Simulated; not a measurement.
Run report: SiO2, single-point calculation

- system: SiO2 (R32, 9 atoms in the cell)
- method: DFT r2SCAN, scalar-relativistic, plane waves, PAW, no spin polarisation

The structure derives from a Materials Project entry. Figures and captions count atoms from 1; the log counts them from 0 in places.

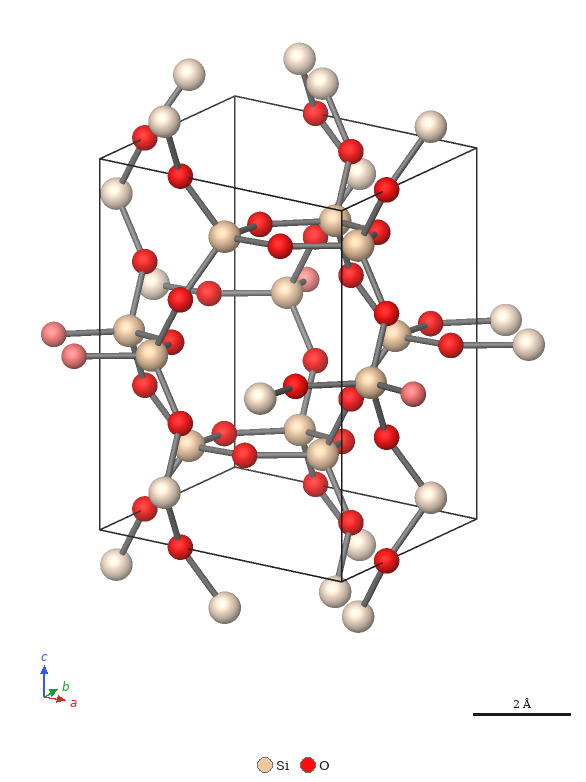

The structure (ball-and-stick view of the cell 3 times as large as that of the calculation, set on its symmetry axes, seen slightly off an axis; neighbours outside the cell are drawn fainter). An atom can appear more than once, as a periodic image. Near neighbours in the periodic cell (some may lie outside the picture): Si has 4 O at 1.61 to 1.62 Å; O has 2 Si at 1.61 to 1.62 Å.

Input file
```yaml
crystal:
  lattice:
    - [3.9755720963, 2.29529762, 2.6165425814]
    - [-3.9755720963, 2.29529762, 2.6165425814]
    - [0.0, -4.59059524, 2.6165425814]
  atoms:
    - { symbol: Si, position: [0.71567092, 0.28432908, 0.5] }
    - { symbol: Si, position: [0.5, 0.71567092, 0.28432908] }
    - { symbol: Si, position: [0.28432908, 0.5, 0.71567092] }
    - { symbol: O, position: [0.30948823, 0.69051177, 0.5] }
    - { symbol: O, position: [0.5, 0.30948823, 0.69051177] }
    - { symbol: O, position: [0.69051177, 0.5, 0.30948823] }
    - { symbol: O, position: [0.0, 0.33351834, 0.66648167] }
    - { symbol: O, position: [0.66648167, 0.0, 0.33351834] }
    - { symbol: O, position: [0.33351834, 0.66648167, 0.0] }
basis:
  ecutwfc: 500
kpoints:
  mp_grid: { grid: [6, 6, 6] }
hamiltonian:
  xc: r2scan
scf:
  occupations: { method: gaussian, width: 0.1 }
output:
  forces: true
  stress: true
  eigenvalues: true
```

Run as:
```bash
dft run input.yaml --threads 2 --pin off --max-ram 5120MiB --backend cpu --events-out ev --progress --plain --runs-dir out
```

What the program printed
```
Engine: dft, aarch64-unknown-linux-gnu
Pseudopotentials: kind: paw
Pseudopotential: Si, paw, valence charge 4, recommended cutoff 500 eV (meta_gga), Si.paw
Pseudopotential: O, paw, valence charge 6, recommended cutoff 500 eV (meta_gga), O.paw
Functional definition: r2SCAN
  parameter k0 = 0.174
  parameter k1 = 0.065
  parameter a1 = 4.9479
  exchange = r2scan_x(k0 = k0, k1 = k1, a1 = a1)
  correlation = r2scan_c
Crystal: 9 atoms, lattice volume = 143.258 Å³
Basis set: ecut = 500 eV, 3651 PW (Γ), exchange–correlation on 160×160×160 points (64 copies of the dense FFT grid, shifted against one another)
Bands: 33, of which v1, the nominal top of the filled ones, is band 24 counted from 1 (23 counted from 0)
Symmetry: 6 space group operations
Space group: R32 (ITA 155), of the structure as read, at distance tolerance 5.2e-5 Å
k-points: 32 of 216 (time reversal used)
Non-local potential: Si, projectors of the file, l = 0: 2, l = 1: 2, l = 2: 2
Non-local potential: O, projectors of the file, l = 0: 2, l = 1: 2, l = 2: 1
PAW form: soft (Blöchl's): semilocal exchange-correlation on the pseudo side does not see the compensation charge
PAW frozen core: Si, regenerated for the run's functional (the file was generated under x = pbe(κ = 0.804, μ = 0.2195149727645171), c = pbe(β = 0.06672455060314922))
PAW frozen core: O, regenerated for the run's functional (the file was generated under x = pbe(κ = 0.804, μ = 0.2195149727645171), c = pbe(β = 0.06672455060314922))
PAW one-centre angular grid: Si, 302 points (default); XC on 160 Gauss nodes
PAW one-centre angular grid: O, 302 points (default); XC on 160 Gauss nodes
Initial density: superposition of atomic densities (neutral atoms: chi_scale 0, normalization atom), corrected by the library's trained network
Initial wavefunctions: pseudopotential atomic-orbital guess
Functional: x = r2scan, c = r2scan; τ floored in thin density (d = 2e-4 eV/Å³)
SCF iter   1: F=—  HF=-5339.686892 eV  |F-HF|=—  |Δ(HF+E_count)|=         —  Δρ=6.37e-3  dr2=6.12e-2  dr2_τ=7.90e-1  ethr=1.77e-3  ⟨swp⟩=6.9  Hψ=5898  notcnv=0  defer=18
preconditioner: auto → Resta (q_TF=auto, 2.274 Å⁻¹)  ε∞=2.5  [insulator: Δε(μ)=6.425 eV  Ē_g=17.836 eV  σ=0.100 eV  W_gap=1.00  n_scr=24 (ndim 8)  ℏωp=21.5 eV  f_vac=0.296  D(μ)=0.00/eV (n_scr^D=0)  ε∞_Penn≈2.5]
SCF iter   2: F=—  HF=-5339.940748 eV  |F-HF|=—  |Δ(HF+E_count)|=   2.54e-1  Δρ=4.19e-3  dr2=1.77e-2  dr2_τ=1.30e-3  ethr=1.28e-4  ⟨swp⟩=2.2  Hψ=2279  notcnv=0  defer=94
SCF iter   3: F=—  HF=-5339.939499 eV  |F-HF|=—  |Δ(HF+E_count)|=   1.25e-3  Δρ=7.21e-4  dr2=5.49e-4  dr2_τ=2.03e-4  ethr=3.68e-5  ⟨swp⟩=2.2  Hψ=1663  notcnv=0  defer=62
automatic band count: iteration 3 solves 32 bands in place of 33: the levels show a gap, and the empty bands left out lie too high to hold charge; the band table lists the bands solved (type scf.n_extra_bands for more)
SCF iter   4: F=—  HF=-5339.939551 eV  |F-HF|=—  |Δ(HF+E_count)|=   5.15e-5  Δρ=3.13e-4  dr2=8.64e-5  dr2_τ=1.55e-5  ethr=1.14e-6  ⟨swp⟩=2.0  Hψ=1706  notcnv=0  defer=62
SCF iter   5: F=—  HF=-5339.939545 eV  |F-HF|=—  |Δ(HF+E_count)|=   5.44e-6  Δρ=8.62e-5  dr2=6.81e-6  dr2_τ=7.71e-7  ethr=1.80e-7  ⟨swp⟩=2.0  Hψ=1530  notcnv=0  defer=62
SCF iter   6: F=—  HF=-5339.939554 eV  |F-HF|=—  |Δ(HF+E_count)|=   8.95e-6  Δρ=2.50e-5  dr2=1.14e-6  dr2_τ=4.40e-8  ethr=1.42e-8  ⟨swp⟩=2.0  Hψ=1483  notcnv=0  defer=62
SCF iter   7: F=—  HF=-5339.939555 eV  |F-HF|=—  |Δ(HF+E_count)|=   9.93e-7  Δρ=8.57e-6  dr2=1.06e-7  dr2_τ=7.96e-9  ethr=2.38e-9  ⟨swp⟩=2.0  Hψ=1687  notcnv=0  defer=62
SCF iter   8: F=-5339.939555 eV  HF=-5339.939555 eV  |F-HF|=4.51e-9  |Δ(HF+E_count)|=   7.23e-8  Δρ=2.95e-6  dr2=1.29e-8  dr2_τ=1.54e-10  ethr=2.08e-10  ⟨swp⟩=10.8  Hψ=4671  notcnv=0
SCF 1 converged in 8 iterations: F = -5339.939555 eV  dr2 = 1.29e-8
  greatest PAW one-centre occupation: 0.870 electrons in one spin orbital (limit 2), on the O atom at site 5 (counted from 0), in its partial waves of l = 0
SCF converged after 8 iterations
Free energy (F): -5339.939555 eV
Harris-Foulkes:  -5339.939555 eV  (|F-HF|=4.51e-9)
Internal energy: -5339.939555 eV  (E = F + TS)
E sigma→0 (E₀):  -5339.939555 eV
Fermi energy:    3.070427 eV
--- Per-component energies (eV) ---
  E_band       = -342.920128
  E_kinetic    = 1215.038580
  E_local      = -3849.323118  (includes V_loc(G=0)·N_el)
  E_nonlocal   = 353.944695
  E_hartree    = 1460.104238
  E_xc         = -600.244955
  E_vxc        = -794.965190  (∫ρ·V_xc dr)
  E_paw        = -2525.337083  (= ΣΔE_a)
  E_vpaw       = -238.207376  (= ΣTr[D̂ρ^β])
  E_aug_tail   = 0.006311  (compensation charges beyond the density's cutoff)
  E_vtau       = 50.372227  (kinetic-family band-sum trace: ∫τ·v_τ [+ j·A + Jᵃ·Aᵃ] dr)
  E_ewald      = -1393.707279
  E_core_change = -0.420944  (= ΣΔE_core)
  E_smearing   = -0.000000  (= −TS)
  E_closure    = -0.000000  (closes the sum)
  Σ components = -5339.939555   (vs F -5339.939555, Δ=0.00e0)
--- Forces (eV/Å), atoms counted from 1 ---
  atom   1  Si    -0.09696357     0.00000000     0.00000000
  atom   2  Si     0.04848178    -0.08397291     0.00000000
  atom   3  Si     0.04848178     0.08397291    -0.00000000
  atom   4  O     -0.00110428     0.00000000     0.00000000
  atom   5  O      0.00055214    -0.00095633    -0.00000000
  atom   6  O      0.00055214     0.00095633    -0.00000000
  atom   7  O      0.00320598    -0.00555293    -0.00000000
  atom   8  O      0.00320598     0.00555293    -0.00000000
  atom   9  O     -0.00641197    -0.00000000     0.00000000
  max |Σ_I F_I| component: 1.20e-16 eV/Å
--- Stress (GPa, compression-positive) ---
       -0.061805      -0.000000      -0.000000
       -0.000000      -0.061805       0.000000
       -0.000000       0.000000       0.197736
  P = ⅓ Tr σ = 0.0247 GPa (0.247 kbar)
--- Band table (eV; the first three rows and the last of 32) ---
  k-point 0: bands = ["-20.4348", "-18.8882", "-18.8882", "-18.4772", "-18.3204", "-18.3204", "-8.4452", "-8.4452", "-5.7948", "-5.0935", "-5.0935", "-4.6992", "-3.8742", "-2.7244", "-2.7244", "-1.9389", "-1.8724", "-1.8724", "-1.8158", "-0.9498", "-0.9498", "-0.4646", "-0.4646", "-0.1205", "6.2536", "9.7995", "10.2257", "10.3985", "10.3985", "11.0921", "11.0921", "11.8487"]
  k-point 1: bands = ["-20.3871", "-19.1179", "-18.7308", "-18.4662", "-18.3570", "-18.2834", "-8.7224", "-8.0267", "-5.7902", "-5.1841", "-5.0494", "-4.7430", "-3.8598", "-2.7669", "-2.6502", "-2.0838", "-1.8859", "-1.8620", "-1.7599", "-0.9893", "-0.9340", "-0.6589", "-0.3330", "-0.1843", "6.5157", "9.5740", "10.1818", "10.4571", "10.5845", "11.0137", "11.3103", "11.8158"]
  k-point 2: bands = ["-20.2687", "-19.3658", "-18.6556", "-18.4342", "-18.3723", "-18.2719", "-8.8718", "-7.5381", "-5.8182", "-5.3024", "-5.0315", "-4.8444", "-3.8346", "-2.8008", "-2.5571", "-2.3401", "-1.8368", "-1.8131", "-1.7418", "-1.0484", "-0.9648", "-0.8616", "-0.3564", "-0.1869", "7.1995", "9.0299", "9.8428", "10.5213", "10.9396", "11.2458", "11.7311", "11.9235"]
  k-point 31: bands = ["-19.5509", "-19.5036", "-19.5036", "-18.4231", "-18.2778", "-18.2778", "-7.6493", "-6.8668", "-6.8668", "-5.6501", "-4.9883", "-4.9883", "-3.8147", "-2.9592", "-2.4964", "-2.4964", "-2.2391", "-1.2744", "-1.2744", "-1.1155", "-1.1013", "-1.1013", "-0.8909", "-0.8909", "9.2146", "9.6891", "10.3273", "10.3273", "10.9296", "10.9296", "11.7740", "11.8621"]
```

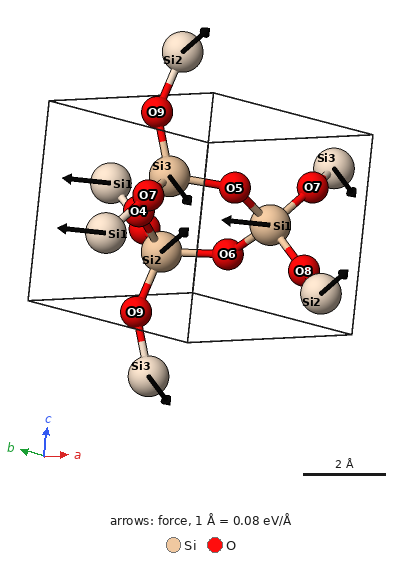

Forces on the atoms as black arrows (ball-and-stick view of the cell of the calculation, seen at an oblique angle; neighbours outside the cell are drawn fainter; atoms are numbered from 1 in the order of the input); the smallest are left out. The largest act on all 3 Si atoms (0.10 eV/Å). The geometry is not a stationary point of this energy.

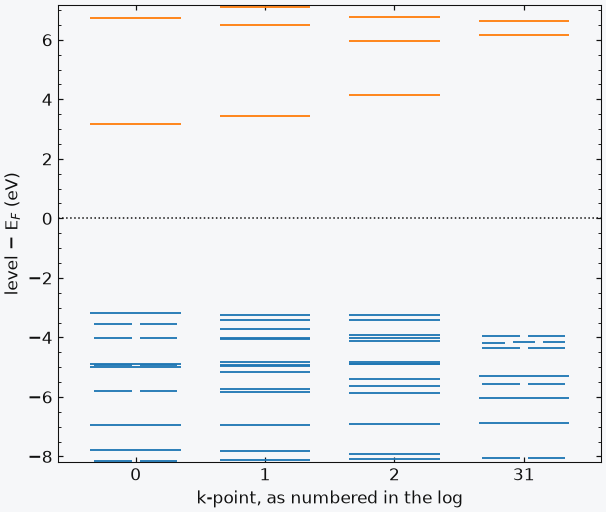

Kohn–Sham levels near the Fermi level (dotted) at the few k-points that the log prints; levels within 0.02 eV of each other stand side by side. Among these points the highest filled and lowest empty levels are 6.37 eV apart, which is the gap on the mesh.

Results in brief

```csv
quantity,value
outcome,converged
space group (tolerance 0.01 Å),R32 (155)
electrons treated,48
free energy,−5339.9396 eV
Fermi energy,3.070 eV
gap on the k-point mesh,6.37 eV
pressure,0.02 GPa
largest force (length of the vector),0.097 eV/Å
hardware,"2 threads of Arm Neoverse V1, 24 GiB of memory available, shared host"
wall time,17 s (CPU time 34 s)
peak memory,0.62 GiB
```
